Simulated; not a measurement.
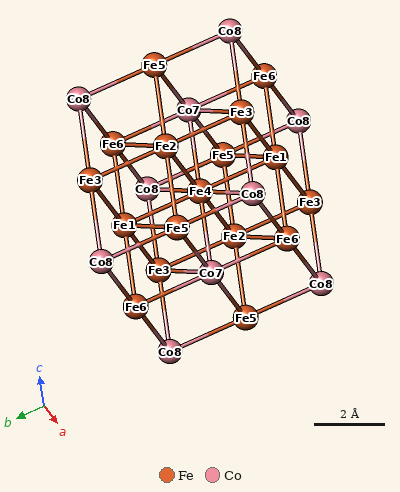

*The input geometry (ball-and-stick view of the cell of the calculation, seen at an oblique angle; atoms are numbered from 1 in the order of the input). An atom can appear more than once, as a periodic image.*

Geometry relaxation, with input and output: Fe3Co (part 1 of 2)

System: Fe3Co (P4/mmm, 8 atoms in the cell).
Method: DFT r2SCAN, scalar-relativistic, plane waves, PAW, spin-polarised.

The structure derives from a Materials Project entry. It belongs to a series of runs on one base structure; here: 0 of 6 Fe sites taken by In, cell and atoms relaxed. Figures and captions count atoms from 1; the log counts them from 0 in places.

The input
```yaml
crystal:
  lattice:
    - [0.0, 4.0218191301, -2.8356175246]
    - [0.0, -4.0218191301, -2.8356175246]
    - [-4.0218191301, 0.0, 2.8356175246]
  atoms:
    - { symbol: Fe, position: [0.5, 0.0, 0.5], spin: 2.96 }
    - { symbol: Fe, position: [0.0, 0.5, 0.5], spin: 2.96 }
    - { symbol: Fe, position: [0.0, 0.0, 0.5], spin: 3.16 }
    - { symbol: Fe, position: [0.5, 0.5, 0.5], spin: 3.16 }
    - { symbol: Fe, position: [0.0, 0.5, 0.0], spin: 3.16 }
    - { symbol: Fe, position: [0.5, 0.0, 0.0], spin: 3.16 }
    - { symbol: Co, position: [0.5, 0.5, 1.0], spin: 2.11 }
    - { symbol: Co, position: [1.0, 1.0, 1.0], spin: 2.11 }
basis:
  ecutwfc: 500
kpoints:
  mp_grid: { grid: [8, 8, 8] }
hamiltonian:
  xc: r2scan
scf:
  occupations: { method: gaussian, width: 0.1 }
output:
  forces: true
  stress: true
  eigenvalues: true
  populations: true
magnetization:
  spin_polarized: true
relax:
  adjacent_minimum: "off"
  f_tol: 0.015
  max_steps: 60
  cell: { stress_tol: 0.15 }
```

Run as:
```bash
dft run input.yaml --threads 1 --pin off --max-ram 2560MiB --backend cpu --events-out ev --progress --plain --runs-dir out
```

The program's output
```
Engine: dft, x86_64-unknown-linux-gnu
Pseudopotentials: kind: paw
Pseudopotential: Fe, paw, valence charge 16, recommended cutoff 500 eV (meta_gga), Fe.paw
Pseudopotential: Co, paw, valence charge 17, recommended cutoff 500 eV (meta_gga), Co.paw
Functional definition: r2SCAN
  parameter k0 = 0.174
  parameter k1 = 0.065
  parameter a1 = 4.9479
  exchange = r2scan_x(k0 = k0, k1 = k1, a1 = a1)
  correlation = r2scan_c
Crystal: 8 atoms, lattice volume = 91.732 Å³
Basis set: ecut = 500 eV, 2315 PW (Γ), exchange–correlation on 144×144×144 points (64 copies of the dense FFT grid, shifted against one another)
Bands: 92, of which v1, the nominal top of the filled ones, is band 65 counted from 1 (64 counted from 0)
Symmetry: 32 space group operations
Space group: P4/mmm (ITA 123), of the structure as read, at distance tolerance 4.5e-5 Å
Magnetic group: BNS 123.339 (UNI 999), of the structure as read, at distance tolerance 4.5e-5 Å
k-points: 59 of 512
Non-local potential: Fe, projectors of the file, l = 0: 3, l = 1: 2, l = 2: 3, l = 3: 1
Non-local potential: Co, projectors of the file, l = 0: 3, l = 1: 2, l = 2: 3, l = 3: 1
PAW form: soft (Blöchl's): semilocal exchange-correlation on the pseudo side does not see the compensation charge
PAW frozen core: Fe, regenerated for the run's functional (the file was generated under x = pbe(κ = 0.804, μ = 0.2195149727645171), c = pbe(β = 0.06672455060314922))
PAW frozen core: Co, regenerated for the run's functional (the file was generated under x = pbe(κ = 0.804, μ = 0.2195149727645171), c = pbe(β = 0.06672455060314922))
PAW one-centre angular grid: Fe, 590 points (default); XC on 160 Gauss nodes
PAW one-centre angular grid: Co, 590 points (default); XC on 160 Gauss nodes
Initial density: superposition of atomic densities (chi_scale 0.1, normalization cell)
Starting moments: Σ|m| = 22.78 μB on 8 of 8 sites
Initial wavefunctions: pseudopotential atomic-orbital guess
Functional: x = r2scan, c = r2scan; τ floored in thin density (d = 2e-4 eV/Å³)
SCF iter   1: F=—  HF=-37176.086701 eV  |F-HF|=—  |Δ(HF+E_count)|=         —  Δρ=8.66e-2 (↑2.72e-2 ↓8.66e-2)  dr2=7.01e0  dr2_τ=5.09e-2  dr2_m=1.01e0  M=20.971 μB ∫|m|=21.691 μB  β_m=1.00  ethr=3.10e-3  ⟨swp⟩=5.5  Hψ=35985  notcnv=0  defer=92
Mixer restart at iter 1: flushing history
preconditioner: auto → Kerker (q_TF=auto, 2.892 Å⁻¹)  [metal: Δε(μ)=0.006 eV  Ē_g=9.319 eV  σ=0.100 eV  W_gap=0.03  n_scr=42 (ndim 8)  ℏωp=31.5 eV  f_vac=0.000  D(μ)=5.98/eV (n_scr^D=54)]
spin=Collinear: Kerker preconditioning applied to the charge; magnetization (m = ρ↑ − ρ↓) channel mixes plain (no charge-response kernel on spin).
SCF iter   2: F=—  HF=-37175.514202 eV  |F-HF|=—  |Δ(HF+E_count)|=   5.72e-1  Δρ=2.99e-2 (↑1.04e-2 ↓2.99e-2)  dr2=9.25e-1  dr2_τ=3.94e-2  dr2_m=1.22e-1  M=20.450 μB ∫|m|=22.161 μB  β_m=1.00  ethr=3.10e-3  ⟨swp⟩=2.4  Hψ=18399  notcnv=0  defer=1316  κ⁻¹=1.0e0(r=1)
SCF iter   3: F=—  HF=-37177.129566 eV  |F-HF|=—  |Δ(HF+E_count)|=    1.62e0  Δρ=1.05e-2 (↑8.67e-3 ↓1.05e-2)  dr2=1.11e-1  dr2_τ=4.02e-3  dr2_m=3.20e-3  M=20.094 μB ∫|m|=22.369 μB  β_m=1.00  ethr=7.11e-4  ⟨swp⟩=2.1  Hψ=15936  notcnv=0  defer=1324  κ⁻¹=3.5e-2(r=2)
SCF iter   4: F=—  HF=-37177.728867 eV  |F-HF|=—  |Δ(HF+E_count)|=         —  Δρ=1.36e-2 (↑9.92e-3 ↓1.36e-2)  dr2=3.09e-1  dr2_τ=1.18e-3  dr2_m=1.04e-2  M=20.169 μB ∫|m|=22.404 μB  β_m=1.00  ethr=8.56e-5  ⟨swp⟩=2.9  Hψ=19698  notcnv=0  defer=1332
Mixer restart at iter 4: flushing history
SCF iter   5: F=—  HF=-37179.477684 eV  |F-HF|=—  |Δ(HF+E_count)|=    1.75e0  Δρ=3.11e-2 (↑2.53e-2 ↓3.11e-2)  dr2=1.60e0  dr2_τ=3.91e-3  dr2_m=5.41e-2  M=19.785 μB ∫|m|=22.292 μB  β_m=1.00  ethr=3.85e-5  ⟨swp⟩=2.2  Hψ=20691  notcnv=0  defer=1332
SCF iter   6: F=—  HF=-37179.378820 eV  |F-HF|=—  |Δ(HF+E_count)|=   9.89e-2  Δρ=1.44e-2 (↑9.25e-3 ↓1.44e-2)  dr2=3.55e-1  dr2_τ=1.27e-2  dr2_m=7.29e-3  M=19.658 μB ∫|m|=22.172 μB  β_m=1.00  ethr=3.85e-5  ⟨swp⟩=2.8  Hψ=23424  notcnv=0  defer=1372  κ⁻¹=1.0e0(r=1)
SCF iter   7: F=—  HF=-37179.454731 eV  |F-HF|=—  |Δ(HF+E_count)|=   7.59e-2  Δρ=4.35e-3 (↑3.78e-3 ↓4.35e-3)  dr2=5.19e-2  dr2_τ=4.43e-4  dr2_m=2.36e-4  M=19.560 μB ∫|m|=22.078 μB  β_m=1.00  ethr=3.85e-5  ⟨swp⟩=2.2  Hψ=20600  notcnv=0  defer=1372  κ⁻¹=6.9e-2(r=2)
SCF iter   8: F=—  HF=-37179.464655 eV  |F-HF|=—  |Δ(HF+E_count)|=   9.92e-3  Δρ=2.42e-3 (↑2.34e-3 ↓2.42e-3)  dr2=1.54e-2  dr2_τ=2.36e-4  dr2_m=6.66e-5  M=19.520 μB ∫|m|=22.035 μB  β_m=1.00  ethr=3.85e-5  ⟨swp⟩=1.1  Hψ=11792  notcnv=0  defer=1372  κ⁻¹=2.0e-3(r=3)
SCF iter   9: F=—  HF=-37179.459807 eV  |F-HF|=—  |Δ(HF+E_count)|=   4.85e-3  Δρ=1.82e-3 (↑1.25e-3 ↓1.82e-3)  dr2=2.54e-3  dr2_τ=7.18e-5  dr2_m=1.34e-4  M=19.481 μB ∫|m|=21.990 μB  β_m=1.00  ethr=1.18e-5  ⟨swp⟩=2.0  Hψ=16554  notcnv=0  defer=1372  κ⁻¹=1.1e-3(r=4)
SCF iter  10: F=—  HF=-37179.461685 eV  |F-HF|=—  |Δ(HF+E_count)|=   1.88e-3  Δρ=1.56e-3 (↑1.23e-3 ↓1.56e-3)  dr2=3.63e-3  dr2_τ=2.36e-5  dr2_m=9.30e-5  M=19.474 μB ∫|m|=21.979 μB  β_m=1.00  ethr=1.95e-6  ⟨swp⟩=2.0  Hψ=19880  notcnv=0  defer=1374  κ⁻¹=1.3e-4(r=5)
SCF iter  11: F=—  HF=-37179.465255 eV  |F-HF|=—  |Δ(HF+E_count)|=   3.57e-3  Δρ=9.02e-4 (↑6.31e-4 ↓9.02e-4)  dr2=1.41e-3  dr2_τ=5.92e-6  dr2_m=4.56e-5  M=19.486 μB ∫|m|=21.991 μB  β_m=1.00  ethr=1.95e-6  ⟨swp⟩=2.0  Hψ=15331  notcnv=0  defer=1374  κ⁻¹=4.6e-5(r=6)
SCF iter  12: F=—  HF=-37179.465221 eV  |F-HF|=—  |Δ(HF+E_count)|=   3.40e-5  Δρ=2.01e-4 (↑1.91e-4 ↓2.01e-4)  dr2=1.97e-4  dr2_τ=7.22e-7  dr2_m=4.40e-7  M=19.494 μB ∫|m|=21.999 μB  β_m=1.00  ethr=1.09e-6  ⟨swp⟩=2.0  Hψ=16048  notcnv=0  defer=1374  κ⁻¹=3.7e-5(r=7)
SCF iter  13: F=—  HF=-37179.465290 eV  |F-HF|=—  |Δ(HF+E_count)|=   6.91e-5  Δρ=1.25e-4 (↑1.08e-4 ↓1.25e-4)  dr2=5.04e-5  dr2_τ=7.21e-7  dr2_m=4.73e-7  M=19.491 μB ∫|m|=21.996 μB  β_m=1.00  ethr=1.52e-7  ⟨swp⟩=1.1  Hψ=10902  notcnv=0  defer=1374  κ⁻¹=1.1e-5(r=8)
SCF iter  14: F=—  HF=-37179.465287 eV  |F-HF|=—  |Δ(HF+E_count)|=   3.30e-6  Δρ=1.00e-4 (↑1.00e-4 ↓7.19e-5)  dr2=1.38e-5  dr2_τ=2.02e-7  dr2_m=3.28e-7  M=19.486 μB ∫|m|=21.992 μB  β_m=1.00  ethr=3.87e-8  ⟨swp⟩=2.0  Hψ=18576  notcnv=0  defer=1374  κ⁻¹=3.9e-6(r=8)
SCF iter  15: F=—  HF=-37179.465335 eV  |F-HF|=—  |Δ(HF+E_count)|=   4.82e-5  Δρ=9.26e-5 (↑4.70e-5 ↓9.26e-5)  dr2=1.11e-5  dr2_τ=1.18e-7  dr2_m=5.66e-7  M=19.488 μB ∫|m|=21.993 μB  β_m=1.00  ethr=1.06e-8  ⟨swp⟩=2.0  Hψ=18255  notcnv=0  defer=1375  κ⁻¹=2.2e-5(r=8)
SCF iter  16: F=—  HF=-37179.465340 eV  |F-HF|=—  |Δ(HF+E_count)|=   5.16e-6  Δρ=5.44e-5 (↑2.07e-5 ↓5.44e-5)  dr2=4.30e-6  dr2_τ=2.22e-8  dr2_m=3.05e-7  M=19.489 μB ∫|m|=21.994 μB  β_m=1.00  ethr=8.57e-9  ⟨swp⟩=2.0  Hψ=16033  notcnv=0  defer=1375  κ⁻¹=1.3e-5(r=8)
SCF iter  17: F=—  HF=-37179.465336 eV  |F-HF|=—  |Δ(HF+E_count)|=   4.52e-6  Δρ=1.55e-5 (↑1.41e-5 ↓1.55e-5)  dr2=3.49e-7  dr2_τ=5.06e-9  dr2_m=3.39e-9  M=19.490 μB ∫|m|=21.994 μB  β_m=1.00  ethr=3.31e-9  ⟨swp⟩=2.1  Hψ=14844  notcnv=0  defer=1375  κ⁻¹=7.6e-6(r=8)
SCF iter  18: F=—  HF=-37179.465340 eV  |F-HF|=—  |Δ(HF+E_count)|=   4.68e-6  Δρ=1.17e-5 (↑8.76e-6 ↓1.17e-5)  dr2=3.01e-7  dr2_τ=2.39e-9  dr2_m=3.58e-9  M=19.489 μB ∫|m|=21.994 μB  β_m=1.00  ethr=2.69e-10  ⟨swp⟩=2.7  Hψ=19006  notcnv=0  defer=1374  κ⁻¹=5.2e-6(r=8)
SCF iter  19: F=—  HF=-37179.465340 eV  |F-HF|=—  |Δ(HF+E_count)|=   3.67e-8  Δρ=5.49e-6 (↑2.94e-6 ↓5.49e-6)  dr2=3.52e-8  dr2_τ=3.51e-10  dr2_m=2.20e-9  M=19.489 μB ∫|m|=21.994 μB  β_m=1.00  ethr=2.32e-10  ⟨swp⟩=2.0  Hψ=16621  notcnv=0  defer=1374  κ⁻¹=5.6e-6(r=8)
SCF iter  20: F=—  HF=-37179.465340 eV  |F-HF|=—  |Δ(HF+E_count)|=   1.46e-7  Δρ=2.25e-6 (↑1.47e-6 ↓2.25e-6)  dr2=5.13e-9  dr2_τ=6.95e-11  dr2_m=5.32e-10  M=19.489 μB ∫|m|=21.994 μB  β_m=1.00  ethr=2.70e-11  ⟨swp⟩=2.0  Hψ=15969  notcnv=0  defer=1374  κ⁻¹=9.8e-6(r=8)
SCF iter  21: F=-37179.465341 eV  HF=-37179.465341 eV  |F-HF|=9.46e-11  |Δ(HF+E_count)|=   1.47e-7  Δρ=1.44e-6 (↑6.68e-7 ↓1.44e-6)  dr2=2.66e-9  dr2_τ=1.38e-11  dr2_m=1.97e-10  M=19.489 μB ∫|m|=21.994 μB  ethr=3.95e-12  ⟨swp⟩=9.0  Hψ=53676  notcnv=0
SCF 1 converged in 21 iterations: F = -37179.465341 eV  dr2 = 2.66e-9
  greatest PAW one-centre occupation: 1.005 electrons in one spin orbital (limit 2), on the Fe atom at site 3 (counted from 0), in its partial waves of l = 1
relax step   1: F+E_penalty+E_count = -37179.46534054 eV  Δ(F+E_penalty+E_count) = +0.000e0 eV  max|allowed force component| = 1.555e-28 eV/Å  Δτ_max = 0.0000 Å  P = -0.328 GPa  Ω = 91.732 Å³  (21 SCF iters, dr2 threshold 1.00e-7 eV, accepted)
Crystal: 8 atoms, lattice volume = 91.637 Å³
Initial density: handed on by an earlier stage of this run
Starting moments: Σ|m| = 22.78 μB on 8 of 8 sites; this step starts from the density that it was given
Initial wavefunctions: those handed on with the density
iter 1 solved again at ethr=6.55e-8 eV; its pass at ethr=3.10e-3 eV (dr2=8.52e-5 eV) is discarded
SCF iter   1: F=—  HF=-37179.465454 eV  |F-HF|=—  |Δ(HF+E_count)|=         —  Δρ=3.50e-4 (↑3.50e-4 ↓1.18e-4)  dr2=9.36e-5  dr2_τ=4.40e-5  dr2_m=2.41e-5  M=19.483 μB ∫|m|=21.981 μB  β_m=1.00  ethr=6.55e-8  ⟨swp⟩=2.1  Hψ=39528  notcnv=0
preconditioner: auto → Kerker (q_TF=auto, 1.968 Å⁻¹)  [metal: Δε(μ)=0.003 eV  Ē_g=9.578 eV  σ=0.100 eV  W_gap=0.02  n_scr=12 (ndim 8)  ℏωp=31.5 eV  f_vac=0.000  D(μ)=3.40/eV (n_scr^D=18)]
spin=Collinear: Kerker preconditioning applied to the charge; magnetization (m = ρ↑ − ρ↓) channel mixes plain (no charge-response kernel on spin).
SCF iter   2: F=—  HF=-37179.465565 eV  |F-HF|=—  |Δ(HF+E_count)|=   1.11e-4  Δρ=7.04e-5 (↑5.03e-5 ↓7.04e-5)  dr2=2.83e-6  dr2_τ=5.56e-7  dr2_m=2.19e-6  M=19.483 μB ∫|m|=21.983 μB  β_m=1.00  ethr=6.55e-8  ⟨swp⟩=2.0  Hψ=18260  notcnv=0  κ⁻¹=1.0e0(r=1)
SCF iter   3: F=—  HF=-37179.465575 eV  |F-HF|=—  |Δ(HF+E_count)|=   9.89e-6  Δρ=2.29e-5 (↑2.29e-5 ↓2.20e-5)  dr2=6.59e-7  dr2_τ=2.76e-8  dr2_m=2.60e-8  M=19.483 μB ∫|m|=21.983 μB  β_m=1.00  ethr=2.17e-9  ⟨swp⟩=2.1  Hψ=17475  notcnv=0  κ⁻¹=2.1e-2(r=2)
SCF iter   4: F=—  HF=-37179.465582 eV  |F-HF|=—  |Δ(HF+E_count)|=   7.08e-6  Δρ=2.14e-5 (↑1.43e-5 ↓2.14e-5)  dr2=3.42e-7  dr2_τ=1.34e-8  dr2_m=2.81e-8  M=19.482 μB ∫|m|=21.983 μB  β_m=1.00  ethr=5.07e-10  ⟨swp⟩=2.0  Hψ=18289  notcnv=0  κ⁻¹=5.7e-4(r=3)
SCF iter   5: F=—  HF=-37179.465589 eV  |F-HF|=—  |Δ(HF+E_count)|=   6.66e-6  Δρ=1.55e-5 (↑1.09e-5 ↓1.55e-5)  dr2=3.17e-7  dr2_τ=3.34e-9  dr2_m=7.46e-9  M=19.482 μB ∫|m|=21.983 μB  β_m=1.00  ethr=2.63e-10  ⟨swp⟩=2.1  Hψ=18570  notcnv=0  κ⁻¹=7.8e-5(r=4)
SCF iter   6: F=—  HF=-37179.465593 eV  |F-HF|=—  |Δ(HF+E_count)|=   3.96e-6  Δρ=9.43e-6 (↑8.33e-6 ↓9.43e-6)  dr2=1.84e-7  dr2_τ=1.29e-9  dr2_m=2.28e-9  M=19.481 μB ∫|m|=21.982 μB  β_m=1.00  ethr=2.43e-10  ⟨swp⟩=2.0  Hψ=15477  notcnv=0  κ⁻¹=1.3e-5(r=5)
SCF iter   7: F=—  HF=-37179.465597 eV  |F-HF|=—  |Δ(HF+E_count)|=   3.80e-6  Δρ=2.56e-6 (↑1.94e-6 ↓2.56e-6)  dr2=1.39e-8  dr2_τ=1.72e-10  dr2_m=1.49e-9  M=19.480 μB ∫|m|=21.982 μB  β_m=1.00  ethr=1.42e-10  ⟨swp⟩=2.1  Hψ=18585  notcnv=0  κ⁻¹=2.9e-6(r=6)
SCF iter   8: F=—  HF=-37179.465597 eV  |F-HF|=—  |Δ(HF+E_count)|=   3.55e-7  Δρ=1.88e-6 (↑1.88e-6 ↓1.51e-6)  dr2=5.10e-9  dr2_τ=5.07e-11  dr2_m=1.04e-9  M=19.480 μB ∫|m|=21.981 μB  β_m=1.00  ethr=1.07e-11  ⟨swp⟩=2.1  Hψ=18567  notcnv=0  κ⁻¹=2.8e-6(r=7)
SCF iter   9: F=-37179.465597 eV  HF=-37179.465597 eV  |F-HF|=2.95e-8  |Δ(HF+E_count)|=   2.22e-7  Δρ=3.98e-6 (↑2.07e-6 ↓3.98e-6)  dr2=3.15e-8  dr2_τ=7.05e-11  dr2_m=1.30e-9  M=19.480 μB ∫|m|=21.981 μB  ethr=3.92e-12  ⟨swp⟩=1.8  Hψ=32146  notcnv=0
SCF 2 converged in 9 iterations: F = -37179.465597 eV  dr2 = 3.15e-8
relax step   2: F+E_penalty+E_count = -37179.46559728 eV  Δ(F+E_penalty+E_count) = -2.567e-4 eV  max|allowed force component| = 4.871e-28 eV/Å  Δτ_max = 0.0000 Å  P = -0.132 GPa  Ω = 91.637 Å³  energy of the carried Pulay correction = +1.187e-4 eV  (9 SCF iters, dr2 threshold 2.82e-7 eV, accepted)
Initial wavefunctions: pseudopotential atomic-orbital guess (no wavefunctions were taken with the density)
iter 1 solved again at ethr=6.10e-9 eV; its pass at ethr=3.10e-3 eV (dr2=7.93e-6 eV) is discarded
SCF iter   1: F=—  HF=-37179.465486 eV  |F-HF|=—  |Δ(HF+E_count)|=         —  Δρ=1.36e-5 (↑1.30e-5 ↓1.36e-5)  dr2=3.49e-7  dr2_τ=1.13e-9  dr2_m=3.07e-9  M=19.480 μB ∫|m|=21.981 μB  β_m=1.00  ethr=6.10e-9  ⟨swp⟩=4.6  Hψ=79772  notcnv=0
preconditioner: auto → Kerker (q_TF=auto, 1.968 Å⁻¹)  [metal: Δε(μ)=0.003 eV  Ē_g=9.578 eV  σ=0.100 eV  W_gap=0.01  n_scr=12 (ndim 8)  ℏωp=31.5 eV  f_vac=0.000  D(μ)=3.39/eV (n_scr^D=18)]
spin=Collinear: Kerker preconditioning applied to the charge; magnetization (m = ρ↑ − ρ↓) channel mixes plain (no charge-response kernel on spin).
SCF iter   2: F=—  HF=-37179.465485 eV  |F-HF|=—  |Δ(HF+E_count)|=   1.01e-6  Δρ=1.67e-5 (↑1.67e-5 ↓1.26e-5)  dr2=4.12e-7  dr2_τ=4.27e-9  dr2_m=1.12e-8  M=19.480 μB ∫|m|=21.981 μB  β_m=1.00  ethr=2.69e-10  ⟨swp⟩=2.2  Hψ=17121  notcnv=0  κ⁻¹=1.0e0(r=1)
SCF iter   3: F=—  HF=-37179.465485 eV  |F-HF|=—  |Δ(HF+E_count)|=   8.39e-8  Δρ=1.01e-5 (↑1.01e-5 ↓9.41e-6)  dr2=1.89e-7  dr2_τ=5.87e-10  dr2_m=1.67e-9  M=19.480 μB ∫|m|=21.981 μB  β_m=1.00  ethr=2.69e-10  ⟨swp⟩=1.0  Hψ=10856  notcnv=0  κ⁻¹=2.8e-3(r=2)
SCF iter   4: F=—  HF=-37179.465485 eV  |F-HF|=—  |Δ(HF+E_count)|=   2.24e-8  Δρ=8.11e-6 (↑8.11e-6 ↓7.19e-6)  dr2=1.16e-7  dr2_τ=3.68e-10  dr2_m=9.88e-10  M=19.480 μB ∫|m|=21.981 μB  β_m=1.00  ethr=1.46e-10  ⟨swp⟩=1.0  Hψ=10856  notcnv=0  κ⁻¹=5.0e-5(r=3)
SCF iter   5: F=—  HF=-37179.465485 eV  |F-HF|=—  |Δ(HF+E_count)|=   1.66e-8  Δρ=3.29e-6 (↑3.29e-6 ↓2.65e-6)  dr2=1.66e-8  dr2_τ=1.03e-10  dr2_m=1.72e-10  M=19.480 μB ∫|m|=21.981 μB  β_m=1.00  ethr=8.94e-11  ⟨swp⟩=1.1  Hψ=10875  notcnv=0  κ⁻¹=1.8e-5(r=4)
SCF iter   6: F=—  HF=-37179.465485 eV  |F-HF|=—  |Δ(HF+E_count)|=   1.73e-8  Δρ=1.25e-6 (↑1.25e-6 ↓6.47e-7)  dr2=1.14e-9  dr2_τ=3.82e-11  dr2_m=1.29e-10  M=19.480 μB ∫|m|=21.981 μB  β_m=1.00  ethr=1.28e-11  ⟨swp⟩=1.1  Hψ=10901  notcnv=0  κ⁻¹=1.2e-5(r=5)
SCF iter   7: F=—  HF=-37179.465485 eV  |F-HF|=—  |Δ(HF+E_count)|=   7.62e-9  Δρ=1.05e-6 (↑1.05e-6 ↓5.82e-7)  dr2=8.04e-10  dr2_τ=2.82e-11  dr2_m=7.95e-11  M=19.480 μB ∫|m|=21.981 μB  β_m=1.00  ethr=1.00e-12  ⟨swp⟩=1.6  Hψ=13705  notcnv=0  κ⁻¹=2.7e-6(r=6)
SCF iter   8: F=—  HF=-37179.465485 eV  |F-HF|=—  |Δ(HF+E_count)|=   1.54e-8  Δρ=1.86e-6 (↑1.86e-6 ↓1.59e-6)  dr2=5.10e-9  dr2_τ=3.38e-11  dr2_m=4.56e-11  M=19.480 μB ∫|m|=21.981 μB  β_m=1.00  ethr=1.00e-12  ⟨swp⟩=2.0  Hψ=18562  notcnv=0  κ⁻¹=2.5e-6(r=7)
SCF iter   9: F=—  HF=-37179.465485 eV  |F-HF|=—  |Δ(HF+E_count)|=   1.15e-8  Δρ=4.27e-7 (↑2.70e-7 ↓4.27e-7)  dr2=1.59e-10  dr2_τ=5.00e-12  dr2_m=7.77e-12  M=19.480 μB ∫|m|=21.981 μB  β_m=1.00  ethr=1.00e-12  ⟨swp⟩=2.0  Hψ=16425  notcnv=0  κ⁻¹=2.5e-6(r=8)
SCF iter  10: F=—  HF=-37179.465485 eV  |F-HF|=—  |Δ(HF+E_count)|=  3.35e-10  Δρ=1.13e-7 (↑1.13e-7 ↓1.13e-7)  dr2=2.80e-11  dr2_τ=1.38e-12  dr2_m=2.57e-12  M=19.480 μB ∫|m|=21.981 μB  β_m=1.00  ethr=1.00e-12  ⟨swp⟩=1.7  Hψ=13531  notcnv=0  κ⁻¹=1.1e-5(r=8)
SCF iter  11: F=-37179.465485 eV  HF=-37179.465485 eV  |F-HF|=3.06e-10  |Δ(HF+E_count)|=  2.18e-10  Δρ=5.10e-7 (↑2.69e-7 ↓5.10e-7)  dr2=4.40e-10  dr2_τ=1.74e-12  dr2_m=2.82e-11  M=19.480 μB ∫|m|=21.981 μB  ethr=1.00e-12  ⟨swp⟩=3.5  Hψ=31761  notcnv=0
SCF 3 converged in 11 iterations: F = -37179.465485 eV  dr2 = 4.40e-10
  greatest PAW one-centre occupation: 1.005 electrons in one spin orbital (limit 2), on the Fe atom at site 5 (counted from 0), in its partial waves of l = 1
relax step   3: F+E_penalty+E_count = -37179.46548501 eV  Δ(F+E_penalty+E_count) = +1.123e-4 eV  max|allowed force component| = 3.441e-28 eV/Å  Δτ_max = 0.0000 Å  P = -0.133 GPa  Ω = 91.637 Å³  stress off target by 1.34e-1 GPa  SCF on the basis re-selected at this cell (its energy is not comparable with the rows above)  (11 SCF iters)
```

The r2SCAN cell relaxation behind this (8 atoms in its input) took 9.4 min (wall time) on one thread of virtual AMD Turin (Zen 5), with a peak memory of 1.3 GiB. The host was shared, so the time is rough. The program was a development build.
